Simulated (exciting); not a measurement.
## Core excitons at the F K edge of CaF2 (Fluorite)

Wanted: the near-edge spectrum and the bound core excitons at the F K edge of CaF2 (Fluorite). The measurement to meet: F K-edge XANES, fluorescence yield on CaF2 powder, reported in Investigation of per- and polyfluoroalkyl substances (PFAS) in soils and sewage sludges by fluorine K-edge XANES spectroscopy and combustion ion chromatography (pmc:8989862, 2021), with white line at 688 eV, first feature above at 691.3 eV and second feature above at 694.7 eV.

Main program and level: exciting sodium; X-ray absorption, core-level Bethe-Salpeter equation, exchange and statically screened direct term, Tamm-Dancoff, all-electron LAPW+lo PBE.

## 1. Set-up

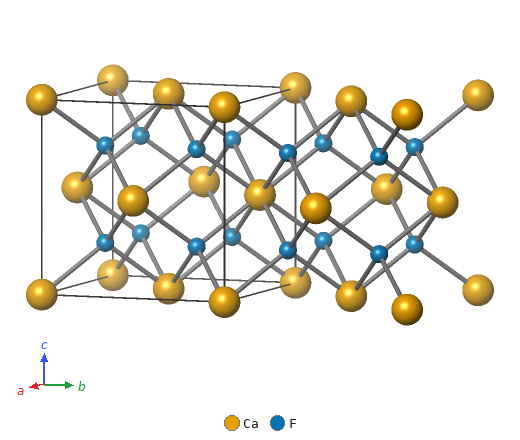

The cell as given, slightly off an axis (calcium orange, fluorine blue). 1×2×1 cells are drawn. This picture shows the conventional cell, with its axes. Some periodic images of atoms are drawn too.

Structure file:

```cif
data_structure
_symmetry_space_group_name_H-M 'Fm-3m'
_symmetry_Int_Tables_number 225
_cell_length_a 5.4620
_cell_length_b 5.4620
_cell_length_c 5.4620
_cell_angle_alpha 90.000
_cell_angle_beta 90.000
_cell_angle_gamma 90.000
_cell_volume 162.95
loop_
_atom_site_label
_atom_site_type_symbol
_atom_site_symmetry_multiplicity
_atom_site_Wyckoff_symbol
_atom_site_fract_x
_atom_site_fract_y
_atom_site_fract_z
_atom_site_occupancy
Ca1 Ca 4 a 0.00000 0.00000 0.00000 1
F1 F 8 c 0.25000 0.25000 0.75000 1
```

Differences between curves are given as r.m.s. difference over r.m.s. height.

## 2. Ground state

The species files are the program's own, with muffin-tin radii set in the input.

File input.xml:

```
<input>
  <title>CaF2</title>
  <structure speciespath="." autormt="false" epslat="1.0e-5">
    <crystal>
      <basevect>0.0000000000 5.1608420454 5.1608420454</basevect>
      <basevect>5.1608420454 0.0000000000 5.1608420454</basevect>
      <basevect>5.1608420454 5.1608420454 0.0000000000</basevect>
    </crystal>
    <species speciesfile="Ca.xml" rmt="2.464">
      <atom coord="0.0000000000 0.0000000000 0.0000000000"/>
    </species>
    <species speciesfile="F.xml" rmt="1.871">
      <atom coord="0.7500000000 0.7500000000 0.7500000000"/>
      <atom coord="0.2500000000 0.2500000000 0.2500000000"/>
    </species>
  </structure>
  <groundstate do="fromscratch" xctype="GGA_PBE" ngridk="5 5 5" rgkmax="7" gmaxvr="14" nempty="8" swidth="0.001" maxscl="100" epsengy="1e-5"/>
</input>
```

Command:

```console
$ OMP_NUM_THREADS=1 exciting
```

Numbers of over 12 decimals in the logs are rounded to 6 here.

The log of the run:

```text
EXCITING SODIUM started
********************************************************************************
* Ground-state run starting from atomic densities                              *
********************************************************************************
+ Starting initialization                                                      +
[... lattice and species ...]
 Spin treatment                             :    spin-unpolarised
 Number of Bravais lattice symmetries       :      48
[...]
+ Self-consistent loop stopped                                                 +
 STATE.OUT is written
********************************************************************************
* Groundstate module stopped                                                   *
********************************************************************************
 Total time spent (seconds)                 :        30.84
- CAUTION! Warnings have been written in file WARNING.OUT !                    -
| EXCITING SODIUM stopped                                                      =
[key lines of the parts left out:]
Total energy                               :      -880.45323700
Fermi energy                               :         0.11581158
```

Wall time 33 s (1 thread of Intel Xeon at 2.80GHz (Skylake/Cascade Lake), shared host).

The warnings file holds hints only, no warning.

The mesh shows a gap of 7.39 eV. Core levels (Dirac, from the valence top):

```tsv
atom	level	energy (eV)
Ca	1s1/2	-3937.6
Ca	2s1/2	-402.9
Ca	2p1/2	-325.8
Ca	2p3/2	-322.1
F	1s1/2	-651.1
```

## 3. A richer basis for the empty states

Each species file gets more local orbitals, built from u and its energy derivative at 0.15 Ha and u at 0.9 Ha.

input.xml is that of step 2.

File SPECIES.xml, added lines:

```
<lo l="L">  <!-- L = 0, 1, 2 -->
  <wf matchingOrder="0" trialEnergy="0.1500" searchE="false"/>
  <wf matchingOrder="1" trialEnergy="0.1500" searchE="false"/>
  <wf matchingOrder="0" trialEnergy="0.9000" searchE="false"/>
</lo>
```

Command:

```console
$ OMP_NUM_THREADS=1 exciting
```

The log of the run:

```text
EXCITING SODIUM started
********************************************************************************
* Ground-state run starting from atomic densities                              *
********************************************************************************
+ Starting initialization                                                      +
[... lattice and species ...]
 Spin treatment                             :    spin-unpolarised
 Number of Bravais lattice symmetries       :      48
[...]
+ Self-consistent loop stopped                                                 +
 STATE.OUT is written
********************************************************************************
* Groundstate module stopped                                                   *
********************************************************************************
 Total time spent (seconds)                 :        30.34
- CAUTION! Warnings have been written in file WARNING.OUT !                    -
| EXCITING SODIUM stopped                                                      =
[key lines of the parts left out:]
Total energy                               :      -880.45463421
Fermi energy                               :         0.11610498
```

Wall time 32 s (1 thread).

Against the first ground state the total energy moves by -13 meV an atom and the gap by -0.02 eV.

## 4. Screening, kernels and BSE for F atom 2

The absorber has 4 Ca at 2.37 Å (tetrahedral, site symmetry -43m).

input.xml, as its differences from that of step 3:

```diff
@@ -16,3 +16,20 @@
   </structure>
-  <groundstate do="fromscratch" xctype="GGA_PBE" ngridk="5 5 5" rgkmax="7" gmaxvr="14" nempty="8" swidth="0.001" maxscl="100" epsengy="1e-5"/>
+  <groundstate do="skip" xctype="GGA_PBE" ngridk="5 5 5" rgkmax="7" gmaxvr="14" nempty="8" swidth="0.001" maxscl="100" epsengy="1e-5"/>
+  <xs xstype="BSE" ngridk="3 3 3" ngridq="3 3 3" vkloff="0.097 0.273 0.493" rgkmax="7" nempty="24" gqmax="3" lmaxapwwf="5" lmaxemat="2" broad="0.01654" tevout="true">
+    <energywindow intv="23.753 25.370" points="439"/>
+    <screening screentype="full" nempty="43"/>
+    <BSE xas="true" xasspecies="2" xasatom="1" xasedge="K" bsetype="singlet" nstlxas="1 20"/>
+    <qpointset>
+      <qpoint>0 0 0</qpoint>
+    </qpointset>
+    <plan>
+      <doonly task="xsgeneigvec"/>
+      <doonly task="writepmatxs"/>
+      <doonly task="scrgeneigvec"/>
+      <doonly task="scrwritepmat"/>
+      <doonly task="screen"/>
+      <doonly task="scrcoulint"/>
+      <doonly task="exccoulint"/>
+    </plan>
+  </xs>
 </input>
```

File input.xml for the last start (plan only):

```
  <plan>
    <doonly task="bse"/>
  </plan>
```

Command:

```console
$ OMP_NUM_THREADS=1 exciting
$ OMP_NUM_THREADS=1 exciting
```

The log of the run:

```text
| EXCITING SODIUM started for task xsgeneigvec ( 301)                          =
One-shot GS runs for BSE calculations
One-shot GS runs for k+qmt/2 grids
Info(xsgeneigvec): Generating eigenvectors for Q-point      1
Info(xsgeneigvec): Generation of eigenvectors finished
| EXCITING SODIUM started for task writepmatxs ( 320)                          =
Info(writepmatxs): Momentum matrix elements finished
| EXCITING SODIUM started for task scrgeneigvec ( 401)                         =
One-shot GS runs for BSE calculations
One-shot GS runs for k+qmt/2 grids
[...]
Info(setup_bse_block): Setting up RR part of hamiltonian
Info(setup_bse_block): Singlet spin state
Info(bse): Diagonalizing RR Hamiltonian (TDA)
Info(bse): Invoking Lapack routine ZHEEVR
      1080 eigen solutions found in the interval:
         i1=       1 i2=    1080
Info(bse): Writing excition energies and oscillator strengths to text file.
Info(makespectrum_dist): Making spectrum using formula for coupling with time reversed AR basis.
Info(makespectrum_dist): Using formalism for vanishing momentum transfer.
Info(writederived): Writing quantities derived from the macroscopic dielectric function.
Info(bselauncher): Spectrum finished for iqmt=  1
Info(bselauncher): All done for BSE type singlet
```

It took 9.6 min on 1 thread.

Wall time by task: xsgeneigvec 5.5 s, writepmatxs 8.2 s, scrgeneigvec 4.9 s, scrwritepmat 4 s, screen 35 s, scrcoulint 90 s, exccoulint 7 min, bse 5.6 s.

The F K spectrum of F atom 2 (energy from the Kohn–Sham onset, core level to the lowest empty state found on the meshes used, 658.36 eV; the ground-state mesh sets it, and the shifted mesh has its lowest transition 0.53 eV above it; Im ε scaled to the maximum of the singlet run; cut below the end of the band set):

```tsv
E (eV)	Im ε
-5.0	0.03
-4.0	0.05
-3.0	0.10
-2.0	0.50
-1.0	0.52
0.0	0.69
1.0	0.45
2.0	0.24
3.0	0.22
4.0	0.25
5.0	0.45
6.0	0.29
7.0	0.24
8.0	0.34
9.0	0.20
10.0	0.18
11.0	0.15
12.0	0.19
13.0	0.21
14.0	0.18
15.0	0.19
16.0	0.17
17.0	0.13
18.0	0.11
19.0	0.09
20.0	0.06
21.0	0.06
22.0	0.06
```

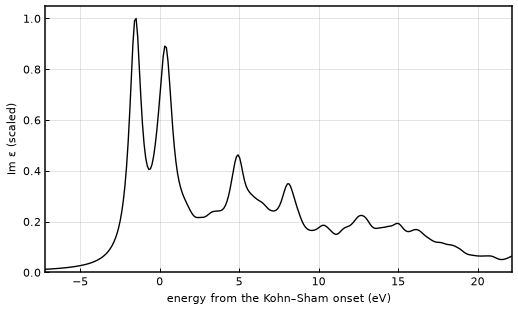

The F K edge of F atom 2.

Maxima (height): -1.5 eV (1.00), 0.3 eV (0.89), 4.9 eV (0.46), 8.0 eV (0.35), 10.3 eV (0.19), 12.6 eV (0.22) and 15.0 eV (0.19).

The Hamiltonian has 1080 rows. The lowest groups of eigenvalues and the brightest ones, on the scale above (the program counts from the shifted mesh's onset, 0.53 eV higher). Core spinors bring spin-forbidden partners, so dark means forbidden by spin or by symmetry, and the shifted mesh splits states that symmetry would keep together:

```tsv
energy (eV)	states within 10 meV	relative strength
-1.704	2	0.018
-1.557	1	dark
-1.544	3	0.49
-1.525	2	1.00
-0.701	4	3.9e-4
-0.672	2	0.0066
0.312	2	0.59
0.455	2	0.11
4.771	2	0.16
4.975	2	0.14
5.021	2	0.11
```

## 5. Independent particles

input.xml, as its differences from that of step 4:

```diff
@@ -20,3 +20,3 @@
     <screening screentype="full" nempty="43"/>
-    <BSE xas="true" xasspecies="2" xasatom="1" xasedge="K" bsetype="singlet" nstlxas="1 20"/>
+    <BSE xas="true" xasspecies="2" xasatom="1" xasedge="K" bsetype="IP" nstlxas="1 20"/>
     <qpointset>
@@ -25,9 +25,3 @@
     <plan>
-      <doonly task="xsgeneigvec"/>
-      <doonly task="writepmatxs"/>
-      <doonly task="scrgeneigvec"/>
-      <doonly task="scrwritepmat"/>
-      <doonly task="screen"/>
-      <doonly task="scrcoulint"/>
-      <doonly task="exccoulint"/>
+      <doonly task="bse"/>
     </plan>
```

Command:

```console
$ OMP_NUM_THREADS=1 exciting
```

The log of the run:

```text
| EXCITING SODIUM started for task bse ( 445)                                  =
Info(bselauncher): Init time:    1.550738
Info(bselauncher): Setting up and diagonalizing BSE Hamiltonian.
Info(bselauncher): Using momentum transfer vectors from list :   1 to  1
Info(bselauncher): Distributing qmt-points over   1 processes.
Info(bselauncher): BSE type: IP
Info(bselauncher): Momentum transfer list index: iqmt=  1
Info(bselauncher): Momentum transfer: vqmtl=   0.000   0.000   0.000
Info(bse): Inspecting occupations...
Info(setranges_modxs): Number of non-reduced k-points:       27
[...]
highest unoccupied state:  32
  Opening gap with a scissor of:      0.000/H      0.000/eV
Info(select_transitions): Number of participating transitions:    1080
Info(bse): Selecting transitions...
Info(bse):bsegap (eV):   658.885256
Info(bse): IP requested, nothing much to do
Info(bse): Writing excition energies and oscillator strengths to text file.
Info(makespectrum_dist): Making spectrum using formula for coupling with time reversed AR basis.
Info(makespectrum_dist): Using formalism for vanishing momentum transfer.
Info(writederived): Writing quantities derived from the macroscopic dielectric function.
Info(bselauncher): Spectrum finished for iqmt=  1
Info(bselauncher): All done for BSE type IP
```

Elapsed: 3 s, on 1 thread.

Maxima (height): 1.3 eV (0.33), 3.7 eV (0.60), 7.7 eV (0.34), 10.1 eV (0.46) and 18.1 eV (0.35); 3 lower ones aren't listed. The spectrum differs from the singlet run by 82 % r.m.s. Moving the earlier curve by +3.3 eV leaves 43 %. The highest maximum lies at 3.7 eV (0.60), against -1.5 eV (1.00).

## 6. Exchange alone

input.xml, as its differences from that of step 5:

```diff
@@ -20,3 +20,3 @@
     <screening screentype="full" nempty="43"/>
-    <BSE xas="true" xasspecies="2" xasatom="1" xasedge="K" bsetype="IP" nstlxas="1 20"/>
+    <BSE xas="true" xasspecies="2" xasatom="1" xasedge="K" bsetype="RPA" nstlxas="1 20"/>
     <qpointset>
```

Command:

```console
$ OMP_NUM_THREADS=1 exciting
```

The log of the run:

```text
| EXCITING SODIUM started for task bse ( 445)                                  =
Info(bselauncher): Init time:    1.448677
Info(bselauncher): Setting up and diagonalizing BSE Hamiltonian.
Info(bselauncher): Using momentum transfer vectors from list :   1 to  1
Info(bselauncher): Distributing qmt-points over   1 processes.
Info(bselauncher): BSE type: RPA
Info(bselauncher): Momentum transfer list index: iqmt=  1
Info(bselauncher): Momentum transfer: vqmtl=   0.000   0.000   0.000
Info(bse): Inspecting occupations...
Info(setranges_modxs): Number of non-reduced k-points:       27
[...]
Info(setup_bse_block): Setting up RR part of hamiltonian
Info(setup_bse_block): Using RPA approximation
Info(bse): Diagonalizing RR Hamiltonian (TDA)
Info(bse): Invoking Lapack routine ZHEEVR
      1080 eigen solutions found in the interval:
         i1=       1 i2=    1080
Info(bse): Writing excition energies and oscillator strengths to text file.
Info(makespectrum_dist): Making spectrum using formula for coupling with time reversed AR basis.
Info(makespectrum_dist): Using formalism for vanishing momentum transfer.
Info(writederived): Writing quantities derived from the macroscopic dielectric function.
Info(bselauncher): Spectrum finished for iqmt=  1
Info(bselauncher): All done for BSE type RPA
```

Elapsed: 6 s, on 1 thread.

Maxima (height): 1.3 eV (0.32), 3.7 eV (0.60), 7.7 eV (0.34), 10.1 eV (0.46) and 18.1 eV (0.36); 3 lower ones aren't listed. The spectrum differs from the independent-particle run by 1 % r.m.s.

## 7. Coarser mesh

Changed against the first singlet run: k mesh from 3×3×3 to 2×2×2.

input.xml, as its differences from that of step 6:

```diff
@@ -17,6 +17,6 @@
   <groundstate do="skip" xctype="GGA_PBE" ngridk="5 5 5" rgkmax="7" gmaxvr="14" nempty="8" swidth="0.001" maxscl="100" epsengy="1e-5"/>
-  <xs xstype="BSE" ngridk="3 3 3" ngridq="3 3 3" vkloff="0.097 0.273 0.493" rgkmax="7" nempty="24" gqmax="3" lmaxapwwf="5" lmaxemat="2" broad="0.01654" tevout="true">
+  <xs xstype="BSE" ngridk="2 2 2" ngridq="2 2 2" vkloff="0.097 0.273 0.493" rgkmax="7" nempty="24" gqmax="3" lmaxapwwf="5" lmaxemat="2" broad="0.01654" tevout="true">
     <energywindow intv="23.753 25.370" points="439"/>
     <screening screentype="full" nempty="43"/>
-    <BSE xas="true" xasspecies="2" xasatom="1" xasedge="K" bsetype="RPA" nstlxas="1 20"/>
+    <BSE xas="true" xasspecies="2" xasatom="1" xasedge="K" bsetype="singlet" nstlxas="1 20"/>
     <qpointset>
@@ -25,3 +25,9 @@
     <plan>
-      <doonly task="bse"/>
+      <doonly task="xsgeneigvec"/>
+      <doonly task="writepmatxs"/>
+      <doonly task="scrgeneigvec"/>
+      <doonly task="scrwritepmat"/>
+      <doonly task="screen"/>
+      <doonly task="scrcoulint"/>
+      <doonly task="exccoulint"/>
     </plan>
```

File input.xml for the last start (plan only):

```
  <plan>
    <doonly task="bse"/>
  </plan>
```

Command:

```console
$ OMP_NUM_THREADS=1 exciting
$ OMP_NUM_THREADS=1 exciting
```

The log of the run:

```text
| EXCITING SODIUM started for task xsgeneigvec ( 301)                          =
One-shot GS runs for BSE calculations
One-shot GS runs for k+qmt/2 grids
Info(xsgeneigvec): Generating eigenvectors for Q-point      1
Info(xsgeneigvec): Generation of eigenvectors finished
| EXCITING SODIUM started for task writepmatxs ( 320)                          =
Info(writepmatxs): Momentum matrix elements finished
| EXCITING SODIUM started for task scrgeneigvec ( 401)                         =
One-shot GS runs for BSE calculations
One-shot GS runs for k+qmt/2 grids
[...]
Info(setup_bse_block): Setting up RR part of hamiltonian
Info(setup_bse_block): Singlet spin state
Info(bse): Diagonalizing RR Hamiltonian (TDA)
Info(bse): Invoking Lapack routine ZHEEVR
       320 eigen solutions found in the interval:
         i1=       1 i2=     320
Info(bse): Writing excition energies and oscillator strengths to text file.
Info(makespectrum_dist): Making spectrum using formula for coupling with time reversed AR basis.
Info(makespectrum_dist): Using formalism for vanishing momentum transfer.
Info(writederived): Writing quantities derived from the macroscopic dielectric function.
Info(bselauncher): Spectrum finished for iqmt=  1
Info(bselauncher): All done for BSE type singlet
```

Wall time 2.7 min (1 thread).

These settings are cheaper. The spectrum differs from the singlet run by 13 % r.m.s. The highest maximum lies at -1.6 eV (0.95), against -1.5 eV (1.00). The first bright state moves from -1.54 to -1.76 eV. The lowest bare transition of this run lies at 1.05 eV, against 0.53. A coarse mesh samples few band energies, and it inflates the long-range part of the attraction.

```tsv
E (eV)	first run	this run
-5.0	0.03	0.03
-4.0	0.05	0.05
-3.0	0.10	0.11
-2.0	0.50	0.57
-1.0	0.52	0.49
0.0	0.69	0.68
1.0	0.45	0.44
2.0	0.24	0.20
3.0	0.22	0.23
4.0	0.25	0.29
5.0	0.45	0.38
6.0	0.29	0.27
7.0	0.24	0.36
8.0	0.34	0.28
9.0	0.20	0.20
10.0	0.18	0.16
11.0	0.15	0.17
12.0	0.19	0.22
13.0	0.21	0.18
14.0	0.18	0.20
15.0	0.19	0.18
16.0	0.17	0.15
17.0	0.13	0.18
18.0	0.11	0.10
19.0	0.09	0.05
20.0	0.06	0.08
21.0	0.06	0.06
22.0	0.06	0.07
```

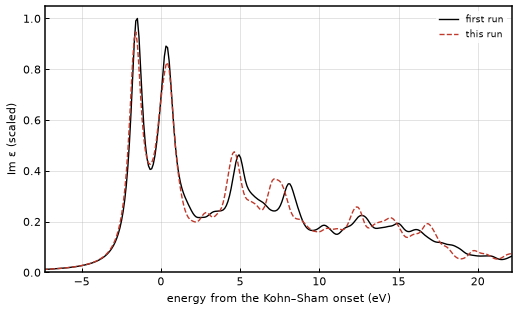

This run beside the first singlet run.

## 8. From independent particles to the full kernel

```tsv
level	curve passes 0.15 (eV)	highest maximum (eV)	its height
IP	0.7	3.7	0.60
RPA	0.7	3.7	0.60
singlet	-2.7	-1.5	1.00
```

```tsv
E (eV)	IP	RPA	singlet
-5.0	0.01	0.01	0.03
-4.0	0.01	0.01	0.05
-3.0	0.01	0.01	0.10
-2.0	0.02	0.02	0.50
-1.0	0.03	0.03	0.52
0.0	0.06	0.06	0.69
1.0	0.26	0.25	0.45
2.0	0.26	0.25	0.24
3.0	0.38	0.37	0.22
4.0	0.51	0.51	0.25
5.0	0.23	0.23	0.45
6.0	0.17	0.16	0.29
7.0	0.28	0.28	0.24
8.0	0.33	0.33	0.34
9.0	0.28	0.28	0.20
10.0	0.45	0.45	0.18
11.0	0.32	0.32	0.15
12.0	0.29	0.30	0.19
13.0	0.21	0.21	0.21
14.0	0.23	0.23	0.18
15.0	0.25	0.25	0.19
16.0	0.25	0.25	0.17
17.0	0.29	0.30	0.13
18.0	0.35	0.36	0.11
19.0	0.25	0.25	0.09
20.0	0.22	0.22	0.06
21.0	0.14	0.14	0.06
22.0	0.11	0.12	0.06
```

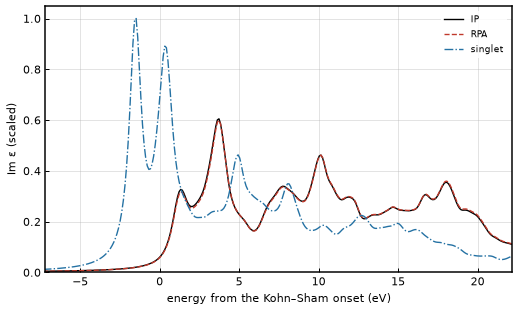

The spectrum at each level.

## 9. Against the measurement

The computed energies are raised by 31.1 eV, which puts the computed line on the measured white line. Each other feature is matched to a computed maximum within 0.8 eV or a fifth of its distance from that line, whichever is more; this matching is ours and leans towards agreement, and the line to align on was chosen with computed spectra in view. The paper's table may not list every feature of the spectrum.

```tsv
feature	measured (eV)	BSE (eV)	its height	difference (eV)
white line	688	688.0	1.00	set
first feature above	691.3	none; nearest 689.8		
second feature above	694.7	694.4	0.46	-0.3
```

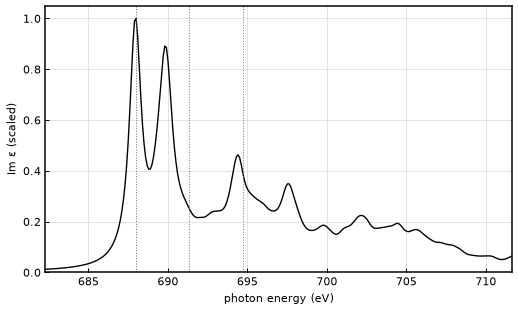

The shifted spectrum; dotted lines mark the measured features.

## 10. Outcome

```
absorber and edge   : F K, atom 2
surroundings        : 4 Ca at 2.37 Å (tetrahedral, site symmetry -43m)
first bright state  : -1.54 eV from the Kohn–Sham onset, on this mesh
highest maximum     : -1.5 eV
cost of the BSE run : 9.6 min on 1 thread of Intel Xeon at 2.80GHz (Skylake/Cascade Lake), shared host
```

Against pmc:8989862, the one separation that can be compared is off by -0.3 eV; no computed maximum stands for the first feature above. Is a core exciton bound? Yes on this mesh: the first bright state (over 5 % of the brightest) lies at -1.54 eV from the Kohn–Sham onset and at -2.07 eV from the lowest bare transition of its own mesh; weaker or dark states reach down to -1.70 eV. Exchange alone changes the independent-particle spectrum by 1.5 % r.m.s. With 27 k points the binding energies are rough, and fine structure above the first lines is partly noise of the mesh. The kernel cutoff is low for a compact core orbital, so the effect of exchange is a lower bound. The zero comes from the unshifted 5×5×5 ground-state mesh; it is exact only where the band minimum lies on that mesh. The Kohn–Sham onset, 658 eV, is no photon energy: the scale needs a rigid shift. No quasiparticle correction widens the gap or stretches the bands. Vibrations and energy-dependent lifetimes are left out. The structure is a published determination, not relaxed.

[Banner, clock and machine lines of the logs are left out without a mark of their own.]

[Logs are printed without paths, hosts, clocks, repeated set-up lines and the standing remarks that a program may print on its own settings, such as how far it seeks lower states.]

[Hosts, paths, dates, database ids (printed as entryN), source tags and the programs' standing remarks are cut or masked in the printed files.]
